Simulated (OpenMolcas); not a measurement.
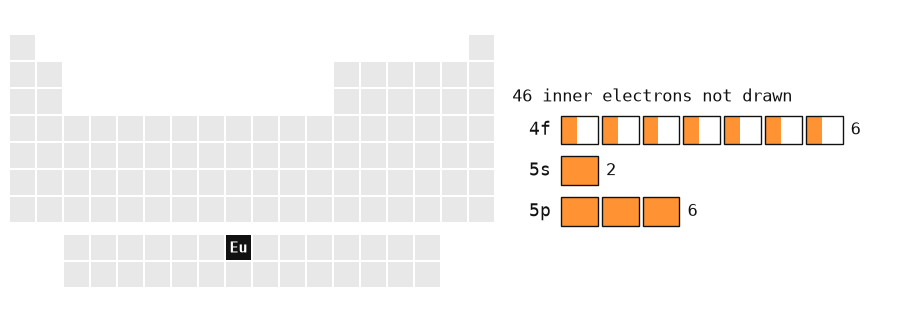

Left, the place of europium in the periodic table; right, the outer shells of the leading configuration of the lowest level: a box for each of the 2l + 1 orbitals, shaded by the share of the shell that is filled, with the electron count at the right.

## Run report: Eu³⁺, multiconfigurational calculation

- system: Eu³⁺.
- method: state-averaged SS-CASPT2, IPEA shift 0.2, sigma1 shift 0.15 hartree, closed shells 5s 5p correlated, active space 6 electrons in the shell 4f, basis ANO-RCC-VDZ, DKH4 scalar Hamiltonian, spin-orbit coupling by RASSI with atomic mean-field integrals (OpenMolcas)

**Results in brief**

| quantity | value |
| --- | --- |
| outcome | converged |
| lowest level | 4f⁶ ⁷F₀ |
| first excited level | 4f⁶ ⁷F₁, 382 cm⁻¹ |
| energy of the lowest spin-free term | −10838.78186 hartree |
| energy of the lowest spin-orbit level | −10838.80002 hartree |
| CASPT2 correlation energy | −0.2347 hartree |
| largest spread among components of a term | 105.0 cm⁻¹ |
| lowest reference weight | 0.930 |
| hardware | 1 thread of Arm Neoverse N1, 24 GiB of memory available, shared host |
| wall time | 47 s |

**Notes**

The components of ⁵I, which symmetry makes degenerate, are split by 105 cm⁻¹ in CASPT2, and those of 5 more by over 50 cm⁻¹. This is an artefact; the levels of such states rest on averages and are uncertain by about as much. The run is of multi-state type; this report uses its single-state energies. To bear in mind: small basis contracted for the neutral atom, rough for a high charge; only configurations of the active space are included; spin-free states above about 46,000 cm⁻¹ are left out of the spin-orbit step.

**Input file**
```
&GATEWAY
Coord
1

Eu 0.0 0.0 0.0
Basis=ANO-RCC-VDZ
Group=XYZ
NoMove
AngMom=0.0 0.0 0.0
AMFI
&SEWARD
Relativistic=R04O02
&RASSCF
FileOrb=start.orb
Symmetry=1
Spin=7
nActEl=6 0 0
Inactive=15 12
Ras2=0 7
CIRoot=7 7 1
SDav=7
CIMx=300
Iter=120 100
PrWF=0.3
OrbListing=Nothing
MaxOrb=0
Atom
>>> COPY $Project.JobIph JOB001
&RASSCF
FileOrb=start.orb
Symmetry=1
Spin=5
nActEl=6 0 0
Inactive=15 12
Ras2=0 7
CIRoot=132 132 1
SDav=140
CIMx=300
Iter=120 100
PrWF=0.3
OrbListing=Nothing
MaxOrb=0
Atom
CIOnly
>>> COPY $Project.JobIph JOB002
&RASSCF
FileOrb=start.orb
Symmetry=1
Spin=3
nActEl=6 0 0
Inactive=15 12
Ras2=0 7
CIRoot=132 132 1
SDav=588
CIMx=300
Iter=120 100
PrWF=0.3
OrbListing=Nothing
MaxOrb=0
Atom
CIOnly
>>> COPY $Project.JobIph JOB003
&RASSCF
FileOrb=start.orb
Symmetry=1
Spin=1
nActEl=6 0 0
Inactive=15 12
Ras2=0 7
CIRoot=132 132 1
SDav=490
CIMx=300
Iter=120 100
PrWF=0.3
OrbListing=Nothing
MaxOrb=0
Atom
CIOnly
>>> COPY $Project.JobIph JOB004
&RASSI
NrOfJobIphs=3 7 77 3
1 2 3 4 5 6 7
1 2 3 4 5 6 7 8 9 10 11 12 13 14 15 16 17 18 19 20 21 22 23 24 25 26 27
28 29 30 31 32 33 34 35 36 37 38 39 40 41 42 43 44 45 46 47 48 49 50 51
52 53 54 55 56 57 58 59 60 61 62 63 64 65 66 67 68 69 70 71 72 73 74 75
76 77
1 2 3
IphNames
JOB001
JOB002
JOB003
EJob
SpinOrbit
DIPRint=1.0
SOCoupling=1000.0
Subsets=2
MEES
Property=10
'ANGMOM' 1 'ANGMOM' 2 'ANGMOM' 3 'MLTPL  1' 1 'MLTPL  1' 2 'MLTPL  1' 3
'AMFI' 1 'AMFI' 2 'AMFI' 3 'MLTPL  2' 6
SOProperty=3
'ANGMOM' 1 'ANGMOM' 2 'ANGMOM' 3
>>> COPY JOB001 $Project.JobIph
&CASPT2
Multistate=7 1 2 3 4 5 6 7
Frozen=14 9
IPEA=0.2
Sig1=0.15
MaxIter=60
WThr=0.0 0.3 0.05
PrWF=0.5
NoMix
>>> COPY JOB002 $Project.JobIph
&CASPT2
Multistate=77 1 2 3 4 5 6 7 8 9 10 11 12 13 14 15 16 17 18 19 20 21 22
23 24 25 26 27 28 29 30 31 32 33 34 35 36 37 38 39 40 41 42 43 44 45 46
47 48 49 50 51 52 53 54 55 56 57 58 59 60 61 62 63 64 65 66 67 68 69 70
71 72 73 74 75 76 77
NoMult
Frozen=14 9
IPEA=0.2
Sig1=0.15
MaxIter=60
WThr=0.0 0.3 0.05
PrWF=0.5
NoMix
>>> COPY JOB003 $Project.JobIph
&CASPT2
Multistate=3 1 2 3
Frozen=14 9
IPEA=0.2
Sig1=0.15
MaxIter=60
WThr=0.0 0.3 0.05
PrWF=0.5
NoMix
```

The file start.orb holds starting orbitals from an earlier step. A driver script formed the levels outside the program, from RASSI's spin-orbit matrix and the CASPT2 energies (for multi-state variants, the effective Hamiltonian), averaged over the components of each term or state. The log and the time are those of the CASPT2 step.

Command:
```bash
OMP_NUM_THREADS=1 MOLCAS_MEM=2252 MOLCAS_PROJECT=a pymolcas a.inp > a.log  # once for each step of the input, in one work folder
```

**Output (extracts)**
```
--- CASPT2 ---
Orbital specifications:
      -----------------------

      Symmetry species                           1   2
                                                ag  au
      Frozen orbitals                           14   9
      Inactive orbitals                          1   3
      Active orbitals                            0   7
      Secondary orbitals                        12  13
      Deleted orbitals                           0   0
      Number of basis functions                 27  32
Type of calculation                        MS-CASPT2
      Fock operator                              state-specific
      IPEA shift                                 0.20
      Real shift                                 0.00
      Imaginary shift                            0.00
      Sigma^1 regularizer                        0.15
      The input orbitals will be transformed to quasi-canonical
Reference energy:      -10838.5471099227
      E2 (Non-variational):      -0.2347354154
      Shift correction:          -0.0000034396
      E2 (Variational):          -0.2347388550
      Total energy:          -10838.7818487777
      Residual norm:              0.0000006117
      Reference weight:           0.93417
      Contributions to the CASPT2 correlation energy
      Active & Virtual Only:         -0.0391841743
      One Inactive Excited:          -0.0628647271
      Two Inactive Excited:          -0.1326865140
Reference energy:      -10838.5471099227
      E2 (Non-variational):      -0.2347634354
      Shift correction:          -0.0000034526
      E2 (Variational):          -0.2347668880
      Total energy:          -10838.7818768106
      Residual norm:              0.0000007813
      Reference weight:           0.93414
      Contributions to the CASPT2 correlation energy
      Active & Virtual Only:         -0.0391900445
      One Inactive Excited:          -0.0628917666
      Two Inactive Excited:          -0.1326816242
::    CASPT2 Root  1     Total energy: -10838.78184878
::    CASPT2 Root  2     Total energy: -10838.78187681
::    CASPT2 Root  3     Total energy: -10838.78199431
::    CASPT2 Root  4     Total energy: -10838.78163991
::    CASPT2 Root  5     Total energy: -10838.78164332
::    CASPT2 Root  6     Total energy: -10838.78199646
::    CASPT2 Root  7     Total energy: -10838.78199075
::    MS-CASPT2 Root  1     Total energy: -10838.78203119
::    MS-CASPT2 Root  2     Total energy: -10838.78199788
::    MS-CASPT2 Root  3     Total energy: -10838.78195595
::    MS-CASPT2 Root  4     Total energy: -10838.78187769
::    MS-CASPT2 Root  5     Total energy: -10838.78184858
::    MS-CASPT2 Root  6     Total energy: -10838.78164049
::    MS-CASPT2 Root  7     Total energy: -10838.78163855
--- CASPT2 ---
Orbital specifications:
      -----------------------

      Symmetry species                           1   2
                                                ag  au
      Frozen orbitals                           14   9
      Inactive orbitals                          1   3
      Active orbitals                            0   7
      Secondary orbitals                        12  13
      Deleted orbitals                           0   0
      Number of basis functions                 27  32
Type of calculation                        SS-CASPT2
      Fock operator                              state-specific
      IPEA shift                                 0.20
      Real shift                                 0.00
      Imaginary shift                            0.00
      Sigma^1 regularizer                        0.15
      The input orbitals will be transformed to quasi-canonical
Reference energy:      -10838.4365524346
      E2 (Non-variational):      -0.2393174112
      Shift correction:          -0.0000131992
      E2 (Variational):          -0.2393306105
      Total energy:          -10838.6758830450
      Residual norm:              0.0000003249
      Reference weight:           0.93117
      Contributions to the CASPT2 correlation energy
      Active & Virtual Only:         -0.0448186609
      One Inactive Excited:          -0.0608432387
      Two Inactive Excited:          -0.1336555117
Reference energy:      -10838.4365524346
      E2 (Non-variational):      -0.2394075357
      Shift correction:          -0.0000131685
      E2 (Variational):          -0.2394207042
      Total energy:          -10838.6759731387
      Residual norm:              0.0000003148
      Reference weight:           0.93111
      Contributions to the CASPT2 correlation energy
      Active & Virtual Only:         -0.0448328480
      One Inactive Excited:          -0.0609159342
      Two Inactive Excited:          -0.1336587535
::    CASPT2 Root  1     Total energy: -10838.67588305
::    CASPT2 Root  2     Total energy: -10838.67597314
::    CASPT2 Root  3     Total energy: -10838.67604258
::    CASPT2 Root  4     Total energy: -10838.67602705
::    CASPT2 Root  5     Total energy: -10838.67604419
::    CASPT2 Root  6     Total energy: -10838.65562127
::    CASPT2 Root  7     Total energy: -10838.65562681
::    CASPT2 Root  8     Total energy: -10838.65559850
::    CASPT2 Root  9     Total energy: -10838.65559942
::    CASPT2 Root 10     Total energy: -10838.65562254
::    CASPT2 Root 11     Total energy: -10838.65568451
::    CASPT2 Root 12     Total energy: -10838.65550539
::    CASPT2 Root 13     Total energy: -10838.65559712
::    CASPT2 Root 14     Total energy: -10838.65560421
::    CASPT2 Root 15     Total energy: -10838.65561066
::    CASPT2 Root 16     Total energy: -10838.65568698
::    CASPT2 Root 17     Total energy: -10838.65559659
::    CASPT2 Root 18     Total energy: -10838.65556529
::    CASPT2 Root 19     Total energy: -10838.65558179
::    CASPT2 Root 20     Total energy: -10838.65571881
::    CASPT2 Root 21     Total energy: -10838.65561470
::    CASPT2 Root 22     Total energy: -10838.65551773
::    CASPT2 Root 23     Total energy: -10838.65416899
::    CASPT2 Root 24     Total energy: -10838.65412369
::    CASPT2 Root 25     Total energy: -10838.65421608
::    CASPT2 Root 26     Total energy: -10838.65398708
::    CASPT2 Root 27     Total energy: -10838.65403304
::    CASPT2 Root 28     Total energy: -10838.65392495
::    CASPT2 Root 29     Total energy: -10838.65387187
::    CASPT2 Root 30     Total energy: -10838.65425553
--- CASPT2 ---
Orbital specifications:
      -----------------------

      Symmetry species                           1   2
                                                ag  au
      Frozen orbitals                           14   9
      Inactive orbitals                          1   3
      Active orbitals                            0   7
      Secondary orbitals                        12  13
      Deleted orbitals                           0   0
      Number of basis functions                 27  32
Type of calculation                        MS-CASPT2
      Fock operator                              state-specific
      IPEA shift                                 0.20
      Real shift                                 0.00
      Imaginary shift                            0.00
      Sigma^1 regularizer                        0.15
      The input orbitals will be transformed to quasi-canonical
Reference energy:      -10838.3431780137
      E2 (Non-variational):      -0.2430763189
      Shift correction:          -0.0000178375
      E2 (Variational):          -0.2430941564
      Total energy:          -10838.5862721701
      Residual norm:              0.0000006126
      Reference weight:           0.92952
      Contributions to the CASPT2 correlation energy
      Active & Virtual Only:         -0.0482567080
      One Inactive Excited:          -0.0601160235
      Two Inactive Excited:          -0.1347035874
Reference energy:      -10838.3431780137
      E2 (Non-variational):      -0.2430763301
      Shift correction:          -0.0000178377
      E2 (Variational):          -0.2430941677
      Total energy:          -10838.5862721814
      Residual norm:              0.0000006126
      Reference weight:           0.92952
      Contributions to the CASPT2 correlation energy
      Active & Virtual Only:         -0.0482567569
      One Inactive Excited:          -0.0601159857
      Two Inactive Excited:          -0.1347035874
::    CASPT2 Root  1     Total energy: -10838.58627217
::    CASPT2 Root  2     Total energy: -10838.58627218
::    CASPT2 Root  3     Total energy: -10838.58627216
::    MS-CASPT2 Root  1     Total energy: -10838.58627218
::    MS-CASPT2 Root  2     Total energy: -10838.58627217
::    MS-CASPT2 Root  3     Total energy: -10838.58627216
```

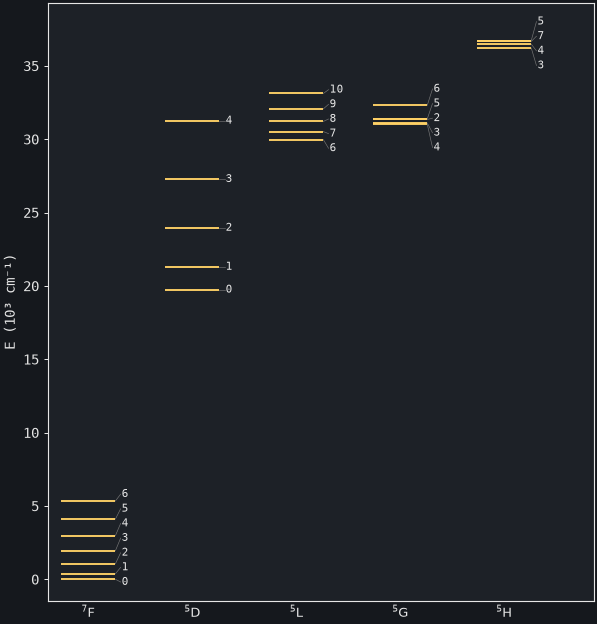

Level diagram of Eu³⁺ (europium, Z = 63). The lowest level is 4f⁶ ⁷F₀. The first excited level, 4f⁶ ⁷F₁, lies at 382 cm⁻¹. The ground term spreads over 5,340 cm⁻¹ in the order J = 0, 1, 2, 3, 4, 5, 6, a normal multiplet. All levels drawn have even parity, so no electric dipole line joins them. The leading LS term holds 90 % of a level on average, 94 % of the ground level. Spin-orbit coupling puts the ground level 3,990 cm⁻¹ below the lowest spin-free term.

```csv
Configuration,Level,E (cm⁻¹),LS purity (%)
4f⁶,⁷F₀,0,94
4f⁶,⁷F₁,382,96
4f⁶,⁷F₂,"1,066",97
4f⁶,⁷F₃,"1,957",98
4f⁶,⁷F₄,"2,983",98
4f⁶,⁷F₅,"4,111",98
4f⁶,⁷F₆,"5,342",97
4f⁶,⁵D₀,"19,740",84
4f⁶,⁵D₁,"21,300",89
4f⁶,⁵D₂,"23,960",94
4f⁶,⁵D₃,"27,280",96
4f⁶,⁵L₆,"29,970",99
4f⁶,⁵L₇,"30,520",99
4f⁶,⁵G₄,"31,010",66
4f⁶,⁵G₃,"31,110",90
4f⁶,⁵L₈,"31,210",99
4f⁶,⁵D₄,"31,260",75
4f⁶,⁵G₂,"31,350",100
```
